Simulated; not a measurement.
**C₃H₆BrF: a spread of methods and bases**

How do the results and run time of C₃H₆BrF respond when the settings are drawn wide?

Program: an electronic-structure code, Gaussian basis. Level of theory: the settings change from run to run. These are calculated values, not measurements.

## Step 1: The relaxed structure

The structure was relaxed beforehand with PBE0-D4 in a triple-zeta def2 set.

11 atoms, charge 0, spin multiplicity 1.

Atoms are counted from 1 here; the program's logs count them from 0.

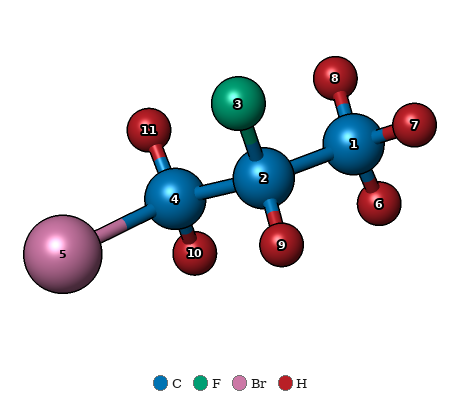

The geometry (carbon blue, fluorine teal, bromine pink, hydrogen red); atoms are numbered from 1 in the order of the file.

Coordinates:

```csv
atom,x (Å),y (Å),z (Å)
C1,-0.80813,-0.43513,0.98634
C2,0.23391,0.41511,0.29804
F3,1.43129,0.28843,0.98262
C4,0.43965,-0.01369,-1.13158
Br5,1.64859,1.16031,-2.08920
H6,-1.78553,-0.29971,0.51895
H7,-0.88483,-0.14543,2.03510
H8,-0.53831,-1.49242,0.93753
H9,-0.04249,1.47392,0.33467
H10,-0.50249,0.00333,-1.67631
H11,0.87365,-1.01151,-1.17555
```

## Step 2: wB97X/ANO-RCC-VTZP

This run has charge +1, multiplicity 2, atoms shaken by 0.03 Å, density fitting with cc-pVTZ-jkfit.

The input, in.yaml:

```yaml
crystal:
  periodic: [false, false, false]
  atoms:
    - {symbol: C, position_ang: [-0.813772, -0.396585, 0.990700]}
    - {symbol: C, position_ang: [0.227518, 0.410355, 0.331947]}
    - {symbol: F, position_ang: [1.440003, 0.291837, 0.992852]}
    - {symbol: C, position_ang: [0.445043, -0.029651, -1.128549]}
    - {symbol: Br, position_ang: [1.685376, 1.121671, -2.086055]}
    - {symbol: H, position_ang: [-1.781943, -0.251458, 0.543932]}
    - {symbol: H, position_ang: [-0.872146, -0.172561, 2.037594]}
    - {symbol: H, position_ang: [-0.542315, -1.453712, 0.966772]}
    - {symbol: H, position_ang: [-0.052515, 1.432984, 0.335351]}
    - {symbol: H, position_ang: [-0.517132, 0.051687, -1.721700]}
    - {symbol: H, position_ang: [0.885975, -1.055591, -1.143498]}
basis:
  gaussian: {orbitals: ANO-RCC-VTZP, fitting: {mean_field: cc-pVTZ-jkfit}}
total_charge: 1
magnetization: {spin_polarized: true, initial_magnetization: 1}
hamiltonian: {xc: {name: wB97X}}
output: {forces: true}
```

Run with:

```
dft run in.yaml --threads 4 --pin off --events-out ev --progress --plain --max-ram 10444MiB
```

The log of the run, cut to the lines that bear on the results:

```text
Functional definition: wB97X
  name "wB97X"
  cite "Chai & Head-Gordon, J. Chem. Phys. 128, 084106 (2008) doi:10.1063/1.2834918"
  cite "Becke, J. Chem. Phys. 107, 8554 (1997) doi:10.1063/1.475007"
[...]
  # The coefficients of nought are those of the uniform gas.
[...]
      + exact_x_lr(omega)
[...]
      + integral(e_c_pw_opposite_spin*poly(b97_u_opposite, 1, cos1, cos2, cos3, cos4))
703 factors; integrals over basis functions are off by at most 4.0e-1 eV
703 factors; integrals over basis functions are off by at most 1.3e-3 eV
[...]
mean field -76842.83901323 eV, -2823.9222477893 hartree, gradient 4.6e-8 eV, S^2 0.753542; 2 other end points of the search recorded, 0 dependent functions left out
[...]
reference -76842.83897004 eV, -2823.9222462019 hartree; 34, 33 occupied and 213, 214 virtual orbitals, 703 factors
Total energy: -76842.83897004 eV, -2823.9222462019 hartree
Relativity: scalar
Atom 0 at    -0.813772    -0.396585     0.990700 Å, force    -0.028269    -1.502271     0.107388 eV/Å
Atom 1 at     0.227518     0.410355     0.331947 Å, force     0.807373     0.349103    -0.364986 eV/Å
Atom 2 at     1.440003     0.291837     0.992852 Å, force    -0.183462    -0.021925    -0.375131 eV/Å
Atom 3 at     0.445043    -0.029651    -1.128549 Å, force    -0.338528    -1.192631    -0.004077 eV/Å
Atom 4 at     1.685376     1.121671    -2.086055 Å, force    -0.227156    -0.165839     0.283659 eV/Å
Atom 5 at    -1.781943    -0.251458     0.543932 Å, force    -0.394655     0.051873    -0.196247 eV/Å
Atom 6 at    -0.872146    -0.172561     2.037594 Å, force     0.004432     0.528154     0.512422 eV/Å
Atom 7 at    -0.542315    -1.453712     0.966772 Å, force    -0.154555    -0.093014    -0.209010 eV/Å
Atom 8 at    -0.052515     1.432984     0.335351 Å, force    -0.117913     1.239415     0.102075 eV/Å
Atom 9 at    -0.517132     0.051687    -1.721700 Å, force     1.015167    -0.033563     0.495515 eV/Å
Atom 10 at     0.885975    -1.055591    -1.143498 Å, force    -0.382434     0.840696    -0.351608 eV/Å
Dipole moment:    -0.426143    -0.053719    -0.534791 e Å
```

Run time: 39 s. Hardware: 4 threads of AMD EPYC 9R45, shared host; peak memory 1.4 GiB.

Largest force 1.506 eV/Å, ⟨S²⟩ 0.754.

## Step 3: PBEsol/ANO-RCC-VTZP

This run has D3(BJ) with three-body dispersion, relativity set to scalar, the search for lower states set to full.

The input, in.yaml:

```yaml
crystal:
  periodic: [false, false, false]
  atoms:
    - {symbol: C, position_ang: [-0.808133, -0.435131, 0.986342]}
    - {symbol: C, position_ang: [0.233910, 0.415112, 0.298041]}
    - {symbol: F, position_ang: [1.431288, 0.288426, 0.982622]}
    - {symbol: C, position_ang: [0.439651, -0.013692, -1.131577]}
    - {symbol: Br, position_ang: [1.648590, 1.160309, -2.089202]}
    - {symbol: H, position_ang: [-1.785534, -0.299709, 0.518946]}
    - {symbol: H, position_ang: [-0.884834, -0.145430, 2.035103]}
    - {symbol: H, position_ang: [-0.538308, -1.492417, 0.937528]}
    - {symbol: H, position_ang: [-0.042494, 1.473920, 0.334666]}
    - {symbol: H, position_ang: [-0.502489, 0.003327, -1.676315]}
    - {symbol: H, position_ang: [0.873652, -1.011514, -1.175553]}
basis:
  gaussian: {orbitals: ANO-RCC-VTZP}
hamiltonian: {xc: {name: PBEsol}, dispersion: d3bjatm, pseudopotentials: {relativity: scalar}}
scf: {lower_state_search: full}
output: {forces: true}
```

Launched as before.

The log of the run, cut to the lines that bear on the results:

```text
Functional definition: PBEsol
  name "PBEsol"
  cite "Perdew et al., Phys. Rev. Lett. 100, 136406 (2008) doi:10.1103/PhysRevLett.100.136406"
  cite "Perdew, Burke & Ernzerhof, Phys. Rev. Lett. 77, 3865 (1996) doi:10.1103/PhysRevLett.77.3865"
  parent pbesol
[...]
1620 factors; their error is unknown
[...]
mean field -76766.56373402 eV, -2821.1191829793 hartree, gradient 5.9e-5 eV, S^2 0.000000; 0 other end points of the search recorded, 0 dependent functions left out
[...]
reference -76766.56379677 eV, -2821.1191852854 hartree; 34, 34 occupied and 213, 213 virtual orbitals, 1620 factors
Total energy: -76766.64958987 eV, -2821.1223381236 hartree
Relativity: scalar
Atom 0 at    -0.808133    -0.435131     0.986342 Å, force     0.137267     0.107610    -0.130136 eV/Å
Atom 1 at     0.233910     0.415112     0.298041 Å, force    -0.140746    -0.228277    -0.158284 eV/Å
Atom 2 at     1.431288     0.288426     0.982622 Å, force     0.341656    -0.025356     0.192560 eV/Å
Atom 3 at     0.439651    -0.013692    -1.131577 Å, force     0.037611     0.194293     0.178070 eV/Å
Atom 4 at     1.648590     1.160309    -2.089202 Å, force     0.069090     0.067972    -0.041763 eV/Å
Atom 5 at    -1.785534    -0.299709     0.518946 Å, force    -0.274550     0.035206    -0.124989 eV/Å
Atom 6 at    -0.884834    -0.145430     2.035103 Å, force    -0.020135     0.086649     0.287524 eV/Å
Atom 7 at    -0.538308    -1.492417     0.937528 Å, force     0.078579    -0.293299    -0.018926 eV/Å
Atom 8 at    -0.042494     1.473920     0.334666 Å, force    -0.087728     0.349678     0.000166 eV/Å
Atom 9 at    -0.502489     0.003327    -1.676315 Å, force    -0.288905     0.013735    -0.176155 eV/Å
Atom 10 at     0.873652    -1.011514    -1.175553 Å, force     0.147860    -0.308211    -0.008069 eV/Å
Dipole moment:    -0.566214    -0.219337     0.069426 e Å
```

Wall time 2.7 s (4 threads of AMD EPYC 9R45, shared host).

Largest force 0.393 eV/Å, dipole 2.94 D.

## Step 4: B97/ANO-RCC-VTZP

Options: atoms shaken by 0.15 Å.

The input, in.yaml:

```yaml
crystal:
  periodic: [false, false, false]
  atoms:
    - {symbol: C, position_ang: [-1.028819, -0.363574, 1.299812]}
    - {symbol: C, position_ang: [0.038559, 0.522179, 0.381513]}
    - {symbol: F, position_ang: [1.446184, 0.603173, 1.015704]}
    - {symbol: C, position_ang: [0.468275, 0.024288, -1.132753]}
    - {symbol: Br, position_ang: [1.570323, 0.943406, -2.143929]}
    - {symbol: H, position_ang: [-1.610780, -0.437300, 0.621346]}
    - {symbol: H, position_ang: [-0.963167, -0.288919, 2.086426]}
    - {symbol: H, position_ang: [-0.687888, -1.553483, 0.855742]}
    - {symbol: H, position_ang: [0.133203, 1.269509, 0.327935]}
    - {symbol: H, position_ang: [-0.359863, 0.129545, -1.711190]}
    - {symbol: H, position_ang: [0.784828, -0.690520, -1.235755]}
basis:
  gaussian: {orbitals: ANO-RCC-VTZP}
hamiltonian: {xc: {name: B97}}
```

Same command.

The log of the run, cut to the lines that bear on the results:

```text
Functional definition: B97
  name "B97"
  cite "Becke, J. Chem. Phys. 107, 8554 (1997) doi:10.1063/1.475007"
[...]
      + integral(e_c_pw_opposite_spin*poly(b97_u_opposite, cos0, cos1, cos2))
1668 factors; their error is unknown
[...]
mean field -76833.26069414 eV, -2823.5702510551 hartree, gradient 5.6e-5 eV, S^2 0.000000; 0 other end points of the search recorded, 0 dependent functions left out
reference -76833.26073501 eV, -2823.5702525571 hartree; 34, 34 occupied and 213, 213 virtual orbitals, 1668 factors
Total energy: -76833.26073501 eV, -2823.5702525571 hartree
Relativity: scalar
```

It took 4.2 s on 4 threads of AMD EPYC 9R45, shared host; peak memory 0.76 GiB.

## Step 5: B3LYP/def2-TZVP

Set apart from the defaults: D3(BJ) dispersion, high accuracy.

The input, in.yaml:

```yaml
crystal:
  periodic: [false, false, false]
  atoms:
    - {symbol: C, position_ang: [-0.808133, -0.435131, 0.986342]}
    - {symbol: C, position_ang: [0.233910, 0.415112, 0.298041]}
    - {symbol: F, position_ang: [1.431288, 0.288426, 0.982622]}
    - {symbol: C, position_ang: [0.439651, -0.013692, -1.131577]}
    - {symbol: Br, position_ang: [1.648590, 1.160309, -2.089202]}
    - {symbol: H, position_ang: [-1.785534, -0.299709, 0.518946]}
    - {symbol: H, position_ang: [-0.884834, -0.145430, 2.035103]}
    - {symbol: H, position_ang: [-0.538308, -1.492417, 0.937528]}
    - {symbol: H, position_ang: [-0.042494, 1.473920, 0.334666]}
    - {symbol: H, position_ang: [-0.502489, 0.003327, -1.676315]}
    - {symbol: H, position_ang: [0.873652, -1.011514, -1.175553]}
basis:
  gaussian: {orbitals: def2-TZVP}
hamiltonian: {xc: {name: B3LYP}, dispersion: d3bj}
accuracy: high
```

Same command.

The log of the run, cut to the lines that bear on the results:

```text
Functional definition: B3LYP
  name "B3LYP"
  cite "Stephens, Devlin, Chabalowski & Frisch, J. Phys. Chem. 98, 11623 (1994) doi:10.1021/j100096a001"
  cite "Becke, Phys. Rev. A 38, 3098 (1988) doi:10.1103/PhysRevA.38.3098"
  cite "Lee, Yang & Parr, Phys. Rev. B 37, 785 (1988) doi:10.1103/PhysRevB.37.785"
  cite "Vosko, Wilk & Nusair, Can. J. Phys. 58, 1200 (1980) doi:10.1139/p80-159"
[...]
3696 factors; integrals over basis functions are off by at most 1.7e-8 eV
[...]
mean field -75975.66538405 eV, -2792.0542047084 hartree, gradient 5.5e-8 eV, S^2 0.000000; 0 other end points of the search recorded, 0 dependent functions left out
reference -75975.66542573 eV, -2792.0542062401 hartree; 34, 34 occupied and 174, 174 virtual orbitals, 3696 factors
Total energy: -75976.05689374 eV, -2792.0685924239 hartree
```

Wall time 3.9 s (4 threads of AMD EPYC 9R45, shared host); peak memory 1.3 GiB.

(Part 1 of 2 ends here.)
